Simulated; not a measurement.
# Sharvin conductance of Cu (Fm-3m), part 3 of 3

Aim: how many channels does Cu (Fm-3m) offer at the Fermi level, and how does that depend on direction?

unnamed code; plane-wave DFT, PBE, PAW files; ballistic transport by layer matching (Landauer), zero bias.

So far, lead conductance per cell (G₀): step 3 (current along the normal of (100)) 0.923.

## (7) Sums over the Fermi surface

This step: plane-wave DFT, PBE, PAW files; ballistic transport by layer matching (Landauer), zero bias; Drude sums at 300 K from the states by energy.

Numbers from this step:

| Item | Value |
| --- | --- |
| neutral level | -0.02332 eV from the run's Fermi level |
| DOS at the Fermi level | 0.3045 states/eV a cell |
| DOS at the Fermi level per atom | 0.3045 states/eV an atom |
| plasma energies | 8.937, 8.937, 8.937 eV |
| r.m.s. Fermi speed | 1088727 m/s |
| resistivity × relaxation time, principal values | 6.13e-22, 6.13e-22, 6.13e-22 Ω m s |
| resistivity × relaxation time | 6.13e-22 Ω m s |

Conductivity over relaxation time, 300 K, Cartesian axes of the cell (S/(m s)):

```
1632129999999999934464                      0                      0
                     0 1632129999999999934464                      0
                     0                      0 1632129999999999934464
```

The density of states, thermal kernel of 300 K by energy, zero at the neutral level; read off at these points:

| energy (eV) | density of states, thermal kernel of 300 K (states/eV a cell) |
| --- | --- |
| -1.4 | 0.558 |
| -1.2 | 0.403 |
| -1.0 | 0.378 |
| -0.8 | 0.357 |
| -0.6 | 0.340 |
| -0.4 | 0.326 |
| -0.2 | 0.315 |
| 0.0 | 0.304 |
| 0.2 | 0.295 |
| 0.4 | 0.287 |
| 0.6 | 0.280 |
| 0.8 | 0.273 |
| 1.0 | 0.267 |
| 1.2 | 0.263 |
| 1.4 | 0.263 |

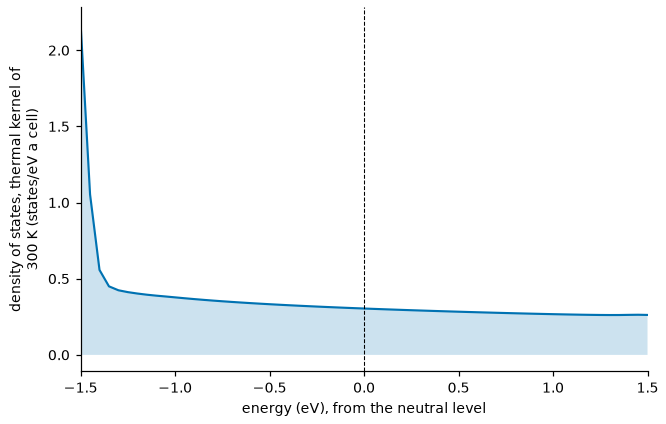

Density of states, thermal kernel of 300 K against energy.

The squared plasma energy, xx = yy = zz by chemical potential, zero at the neutral level:

| chemical potential (eV) | squared plasma energy, xx = yy = zz (eV²) |
| --- | --- |
| -1.4 | 29.1 |
| -1.2 | 37.4 |
| -1.0 | 45.8 |
| -0.8 | 53.8 |
| -0.6 | 61.2 |
| -0.4 | 68.0 |
| -0.2 | 74.2 |
| 0.0 | 79.9 |
| 0.2 | 84.9 |
| 0.4 | 89.3 |
| 0.6 | 93.1 |
| 0.8 | 96.4 |
| 1.0 | 99.0 |
| 1.2 | 101 |
| 1.4 | 102 |

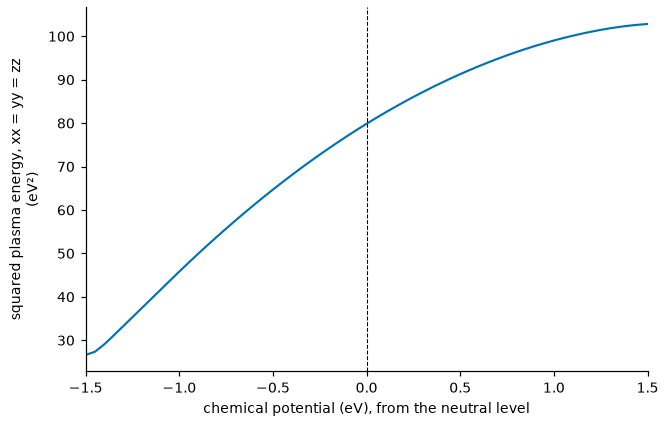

Squared plasma energy, xx = yy = zz against chemical potential.

The last column is rho x lambda for a spherical Fermi surface alone. Sharvin, by row:

| run | G per area (S/m²) | 0.75 / (G per area) (Ω m²) |
| --- | --- | --- |
| hkl100 | 1.10e15 | 6.85e-16 |
| hkl110 | 1.14e15 | 6.55e-16 |
| hkl111 | 1.08e15 | 6.93e-16 |
| hkl210 | 1.14e15 | 6.59e-16 |

## (8) Transmission mesh of span 20 Å

This step: plane-wave DFT, PBE, PAW files; ballistic transport by layer matching (Landauer), zero bias.

System of this step: Cu. The structure is cubic, space group Fm-3m (No. 225). The conventional cell has a = 3.615 Å, b = 3.615 Å, c = 3.615 Å, α = 90.00°, β = 90.00°, γ = 90.00°. Nearest to Cu lie 12 Cu at 2.56 Å. built on the (1 1 1) plane.

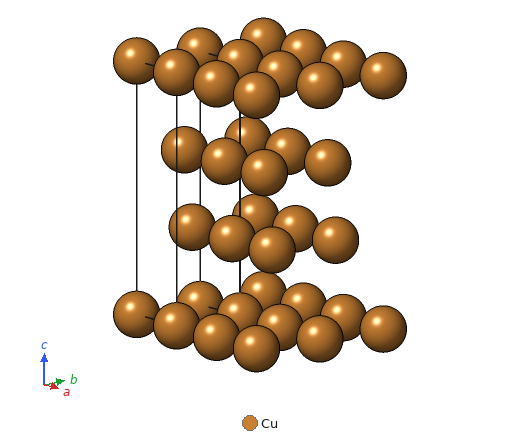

The cell of this step (copper orange). 3×2×1 cells are drawn. Some periodic images of atoms are drawn too.

Input file input.yaml:

```yaml
crystal:
  lattice:
    - [2.5561627297, 0.0, 0.0]
    - [-1.2780813649, 2.2137018601, 0.0]
    - [0.0, 0.0, 6.2612943873]
  atoms:
    - { symbol: Cu, position: [0.0, 0.0, 0.0] }
    - { symbol: Cu, position: [0.3333333333, 0.6666666667, 0.3333333333] }
    - { symbol: Cu, position: [0.6666666667, 0.3333333333, 0.6666666667] }
hamiltonian:
  xc: pbe
scf:
  occupations: { method: fermi_dirac, width: 0.1 }
kpoints:
  mp_grid: { grid: [18, 18, 7] }
output:
  transmission:
    leads: [[0, 0]]
    kmesh: [10, 10]
    e_range: [-0.27, 0.27]
    de: 0.036
```

On the command line:

```bash
$ dft run input.yaml --threads 8 --pin off --max-ram 15360MiB --backend cpu --events-out ev --progress --plain --runs-dir out
```

Numbers of over 12 decimals in the logs are rounded to 6 here.

What it wrote:

```text
[...]
Crystal: 3 atoms, lattice volume = 35.430 Å³
Basis set: ecut = 420 eV, 723 PW (Γ)
Bands: 35, of which v1, the nominal top of the filled ones, is band 29 counted from 1 (28 counted from 0)
Symmetry: 36 space group operations
[...]
k-points: 229 of 2268
[...]
SCF iter   1: F=—  HF=-19875.535898 eV  |F-HF|=—  |Δ(HF+E_count)|=         —  Δρ=8.20e-4  dr2=7.57e-5  ethr=1.77e-3  ⟨swp⟩=5.1  Hψ=26106  notcnv=0  defer=95
[...]
SCF iter   6: F=-19875.536346 eV  HF=-19875.536346 eV  |F-HF|=1.87e-9  |Δ(HF+E_count)|=   5.28e-9  Δρ=4.05e-6  dr2=4.98e-9  ethr=1.65e-10  ⟨swp⟩=3.8  Hψ=23104  notcnv=0
SCF 1 converged in 6 iterations: F = -19875.536346 eV  dr2 = 4.98e-9
[...]
transmission: 16 of 112 steps passed
transmission: 24 of 112 steps passed
[...]
transmission: 112 of 112 steps passed
SCF converged after 6 iterations
Free energy (F): -19875.536346 eV
[...]
Internal energy: -19875.506591 eV  (E = F + TS)
E sigma→0 (E₀):  -19875.521469 eV
Entropy (-TS):   -0.029755 eV (-9.918 meV/atom)
Fermi energy:    16.774521 eV
[...]
--- Band table (eV; the first three rows and the last of 229) ---
  k-point 0: bands = [... 25 lower, 14.5990, 14.9014, 14.9014, 14.9014, 14.9014, 25.3550, 25.3550, 38.5651, ... 2 higher]
  k-point 1: bands = [... 25 lower, 14.5926, 14.7705, 14.7705, 15.0239, 15.0239, 23.4120, 27.4878, 38.2362, ... 2 higher]
  k-point 2: bands = [... 25 lower, 14.6575, 14.6575, 14.9563, 15.1175, 15.1175, 21.7620, 29.7618, 37.0320, ... 2 higher]
  k-point 228: bands = [... 25 lower, 15.1349, 15.1349, 20.2912, 20.2912, 20.2912, 21.5957, 21.5957, 21.5957, ... 2 higher]
--- Transmission ---
  basis      : 55 plane waves across, 8 finite elements along
  points     : 14, standing for a mesh of 10 x 10
[...]
crystal 0  : Cu3, at the sites [0, 0], period 6.2613 Å: whole cells are its period
[...]
filled         : 37.9 meV over the level at which it is neutral
    channels       : 8.700000e-1 a spin
[...]
slowest decay  : 0.1836 /Å at (0.0000, 0.0000)
```

Elapsed: 1.1 s, on 8 threads of AMD EPYC 9R45, shared host; peak memory 0.58 GiB; 7.2 s of CPU time.

The run finished with changed settings (output.transmission.kmesh = [10, 10]); it serves as a test.

## (9) Transmission mesh of span 40 Å

This rung of the mesh ladder takes 20×20 points.

Changes to input.yaml since step 8:

```diff
@@ -18,3 +18,3 @@
     leads: [[0, 0]]
-    kmesh: [10, 10]
+    kmesh: [20, 20]
     e_range: [-0.27, 0.27]
```

What it wrote:

```text
[...]
Crystal: 3 atoms, lattice volume = 35.430 Å³
Basis set: ecut = 420 eV, 723 PW (Γ)
Bands: 35, of which v1, the nominal top of the filled ones, is band 29 counted from 1 (28 counted from 0)
Symmetry: 36 space group operations
[...]
k-points: 229 of 2268
[...]
SCF iter   1: F=—  HF=-19875.535898 eV  |F-HF|=—  |Δ(HF+E_count)|=         —  Δρ=8.20e-4  dr2=7.57e-5  ethr=1.77e-3  ⟨swp⟩=5.1  Hψ=26106  notcnv=0  defer=95
[...]
SCF iter   6: F=-19875.536346 eV  HF=-19875.536346 eV  |F-HF|=1.87e-9  |Δ(HF+E_count)|=   5.28e-9  Δρ=4.05e-6  dr2=4.98e-9  ethr=1.65e-10  ⟨swp⟩=3.8  Hψ=23104  notcnv=0
SCF 1 converged in 6 iterations: F = -19875.536346 eV  dr2 = 4.98e-9
[...]
transmission: 40 of 352 steps passed
transmission: 72 of 352 steps passed
[...]
transmission: 352 of 352 steps passed
SCF converged after 6 iterations
Free energy (F): -19875.536346 eV
[...]
Internal energy: -19875.506591 eV  (E = F + TS)
E sigma→0 (E₀):  -19875.521469 eV
Entropy (-TS):   -0.029755 eV (-9.918 meV/atom)
Fermi energy:    16.774521 eV
[...]
--- Band table (eV; the first three rows and the last of 229) ---
  k-point 0: bands = [... 25 lower, 14.5990, 14.9014, 14.9014, 14.9014, 14.9014, 25.3550, 25.3550, 38.5651, ... 2 higher]
  k-point 1: bands = [... 25 lower, 14.5926, 14.7705, 14.7705, 15.0239, 15.0239, 23.4120, 27.4878, 38.2362, ... 2 higher]
  k-point 2: bands = [... 25 lower, 14.6575, 14.6575, 14.9563, 15.1175, 15.1175, 21.7620, 29.7618, 37.0320, ... 2 higher]
  k-point 228: bands = [... 25 lower, 15.1349, 15.1349, 20.2912, 20.2912, 20.2912, 21.5957, 21.5957, 21.5957, ... 2 higher]
--- Transmission ---
  basis      : 55 plane waves across, 8 finite elements along
  points     : 44, standing for a mesh of 20 x 20
[...]
crystal 0  : Cu3, at the sites [0, 0], period 6.2613 Å: whole cells are its period
[...]
filled         : 4.3 meV over the level at which it is neutral
    channels       : 8.025000e-1 a spin
[...]
slowest decay  : 0.0761 /Å at (0.0500, 0.0500)
```

Elapsed: 2.1 s, on 8 threads; peak memory 0.57 GiB; 14 s of CPU time.

The run finished with changed settings (output.transmission.kmesh = [20, 20]); it serves as a test.

## (10) Transmission mesh of span 130 Å: output.transmission.kmesh = [60, 60]

This rung of the mesh ladder takes 60×60 points.

Changes to input.yaml since step 9:

```diff
@@ -18,3 +18,3 @@
     leads: [[0, 0]]
-    kmesh: [20, 20]
+    kmesh: [60, 60]
     e_range: [-0.27, 0.27]
```

What it wrote:

```text
[...]
Crystal: 3 atoms, lattice volume = 35.430 Å³
Basis set: ecut = 420 eV, 723 PW (Γ)
Bands: 35, of which v1, the nominal top of the filled ones, is band 29 counted from 1 (28 counted from 0)
Symmetry: 36 space group operations
[...]
k-points: 229 of 2268
[...]
SCF iter   1: F=—  HF=-19875.535898 eV  |F-HF|=—  |Δ(HF+E_count)|=         —  Δρ=8.20e-4  dr2=7.57e-5  ethr=1.77e-3  ⟨swp⟩=5.1  Hψ=26106  notcnv=0  defer=95
[...]
SCF iter   6: F=-19875.536346 eV  HF=-19875.536346 eV  |F-HF|=1.87e-9  |Δ(HF+E_count)|=   5.28e-9  Δρ=4.05e-6  dr2=4.98e-9  ethr=1.65e-10  ⟨swp⟩=3.8  Hψ=23104  notcnv=0
SCF 1 converged in 6 iterations: F = -19875.536346 eV  dr2 = 4.98e-9
[...]
transmission: 272 of 2648 steps passed
transmission: 536 of 2648 steps passed
[...]
transmission: 2648 of 2648 steps passed
SCF converged after 6 iterations
Free energy (F): -19875.536346 eV
[...]
Internal energy: -19875.506591 eV  (E = F + TS)
E sigma→0 (E₀):  -19875.521469 eV
Entropy (-TS):   -0.029755 eV (-9.918 meV/atom)
Fermi energy:    16.774521 eV
[...]
--- Band table (eV; the first three rows and the last of 229) ---
  k-point 0: bands = [... 25 lower, 14.5990, 14.9014, 14.9014, 14.9014, 14.9014, 25.3550, 25.3550, 38.5651, ... 2 higher]
  k-point 1: bands = [... 25 lower, 14.5926, 14.7705, 14.7705, 15.0239, 15.0239, 23.4120, 27.4878, 38.2362, ... 2 higher]
  k-point 2: bands = [... 25 lower, 14.6575, 14.6575, 14.9563, 15.1175, 15.1175, 21.7620, 29.7618, 37.0320, ... 2 higher]
  k-point 228: bands = [... 25 lower, 15.1349, 15.1349, 20.2912, 20.2912, 20.2912, 21.5957, 21.5957, 21.5957, ... 2 higher]
--- Transmission ---
  basis      : 55 plane waves across, 8 finite elements along
  points     : 331, standing for a mesh of 60 x 60
[...]
crystal 0  : Cu3, at the sites [0, 0], period 6.2613 Å: whole cells are its period
[...]
filled         : 14.1 meV under the level at which it is neutral
    channels       : 7.991667e-1 a spin
[...]
slowest decay  : 0.0427 /Å at (0.0833, 0.0167)
```

The job ended after 12 s (8 threads; peak memory 0.58 GiB).

This step gave:

```yaml
free_energy: -19875.5363 eV
energy_at_zero_smearing: -19875.5215 eV
fermi_energy: 16.77 eV
cell_area: 5.659 Å²
ballistic_conductance_of_the_lead: 1.09e15 S/m²
estimated_errors_of_the_lead_s_conductance: 0, 1.2, 0.1 % (band edges, k-mesh, distance from neutral)
lead_conductance_per_cell: 0.7990 G₀
```

Per spin. The open channels, zone mean, lead by energy, zero at the Fermi level:

| energy (eV) | open channels, zone mean, lead |
| --- | --- |
| -0.270 | 0.774 |
| -0.234 | 0.774 |
| -0.198 | 0.774 |
| -0.162 | 0.781 |
| -0.126 | 0.782 |
| -0.090 | 0.782 |
| -0.054 | 0.796 |
| -0.018 | 0.799 |
| 0.018 | 0.799 |
| 0.054 | 0.802 |
| 0.090 | 0.804 |
| 0.126 | 0.804 |
| 0.162 | 0.804 |
| 0.198 | 0.807 |
| 0.234 | 0.819 |
| 0.270 | 0.823 |

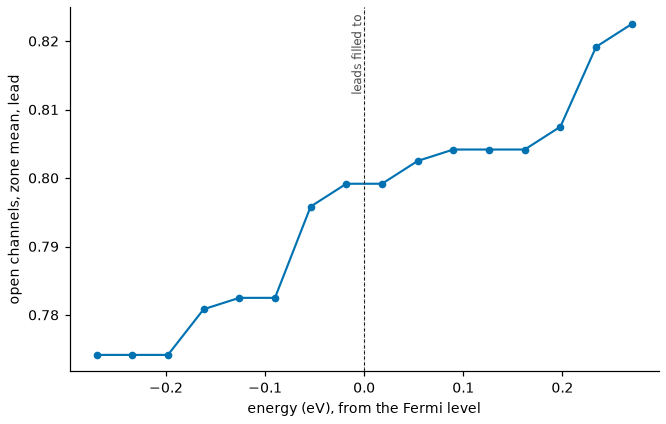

Open channels, zone mean, lead against energy.

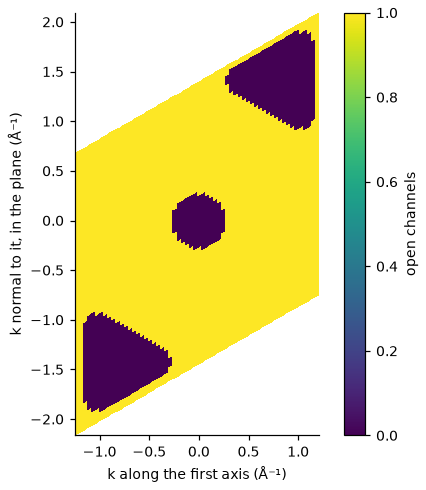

Open channels over k1 and k2. At -0.0180 eV from the Fermi level (the log's summary may quote the solved energy on the other side of it).

K parallel (0, 0); listed up to 1.5 Å⁻¹. Table of Im kz of the slowest decaying states by energy, zero at the Fermi level:

| energy (eV) | decay 1 (Å⁻¹) | decay 2 (Å⁻¹) | decay 3 (Å⁻¹) | decay 4 (Å⁻¹) |
| --- | --- | --- | --- | --- |
| -0.270 | 0.166 | 0.838 | 1.13 | 1.24 |
| -0.234 | 0.168 | 0.845 | 1.13 | 1.25 |
| -0.198 | 0.171 | 0.853 | 1.13 | 1.25 |
| -0.162 | 0.173 | 0.861 | 1.14 | 1.26 |
| -0.126 | 0.175 | 0.868 | 1.14 | 1.27 |
| -0.090 | 0.178 | 0.875 | 1.15 | 1.27 |
| -0.054 | 0.180 | 0.882 | 1.15 | 1.28 |
| -0.018 | 0.182 | 0.889 | 1.15 | 1.28 |
| 0.018 | 0.184 | 0.896 | 1.16 | 1.29 |
| 0.054 | 0.185 | 0.902 | 1.16 | 1.29 |
| 0.090 | 0.187 | 0.909 | 1.16 | 1.30 |
| 0.126 | 0.189 | 0.915 | 1.17 | 1.31 |
| 0.162 | 0.190 | 0.921 | 1.17 | 1.31 |
| 0.198 | 0.192 | 0.928 | 1.17 | 1.32 |
| 0.234 | 0.193 | 0.933 | 1.17 | 1.32 |
| 0.270 | 0.195 | 0.939 | 1.18 | 1.33 |

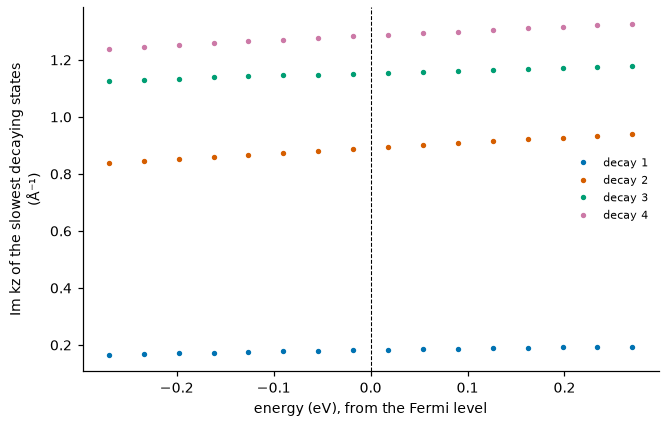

Im kz of the slowest decaying states against energy.

## (11) Conductance against the mesh

This step: plane-wave DFT, PBE, PAW files; ballistic transport by layer matching (Landauer), zero bias; conductance against the mesh across the current.

Table of ballistic conductance of the lead by span of the mesh:

| span of the mesh (Å) | ballistic conductance of the lead (S/m²) |
| --- | --- |
| 20.0 | 1.2e15 |
| 40.0 | 1.1e15 |
| 80.0 | 1.1e15 |
| 130.0 | 1.1e15 |

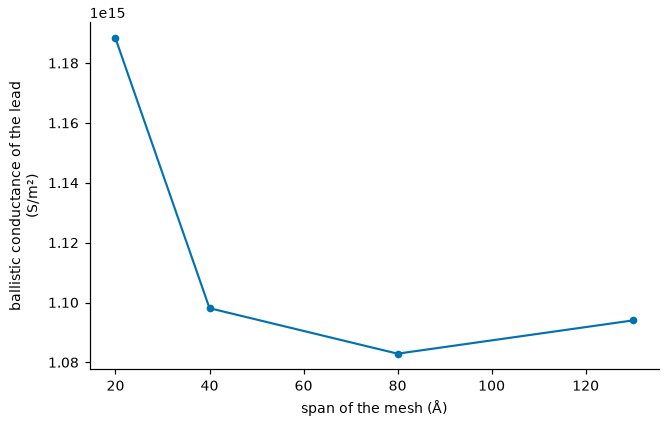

Ballistic conductance of the lead against span of the mesh.

## (12) Outcome

* Sharvin conductance along the normal of (100): 1.1e15 S/m²
* Sharvin conductance along the normal of (110): 1.1e15 S/m²
* Sharvin conductance along the normal of (111): 1.1e15 S/m²
* Sharvin conductance along the normal of (210): 1.1e15 S/m²
* DOS at the Fermi level per atom: 0.304 states/eV an atom
* r.m.s. Fermi speed: 1.1e6 m/s
* resistivity × relaxation time: 6.1e-22 Ω m s

**Reading.** Cu (Fm-3m) conducts ballistically at 1.1 to 1.1×10¹⁵ S/m², near copper's free-electron value, G0 k_F²/4π = 1.14×10¹⁵ S/m² for k_F = 1.36 Å⁻¹. The mean over these directions is 1.1×10¹⁵ S/m²; for a spherical Fermi surface 3/(4 G/A) would give ρλ = 6.7×10⁻¹⁶ Ω m², and narrow wires want a small ρλ. The best direction conducts 5.7 % more than the worst; with an error estimate of up to 3 % on each value, that isn't resolved. With the measured resistivity, 1.725 µΩ cm at 300 K (CRC Handbook of Chemistry and Physics, 84th ed., 2003, Electrical Resistivity of Pure Metals), ρτ gives a relaxation time of 36 fs and a mean free path near 39 nm. A ballistic conductance counts channels; it says nothing of how often electrons scatter.

[Logs are printed without paths, hosts, clocks, repeated set-up lines and the standing remarks that a program may print on its own settings, such as how far it seeks lower states.]

[Hosts, paths, dates, database ids (printed as entryN), source tags and the programs' standing remarks are cut or masked in the printed files.]
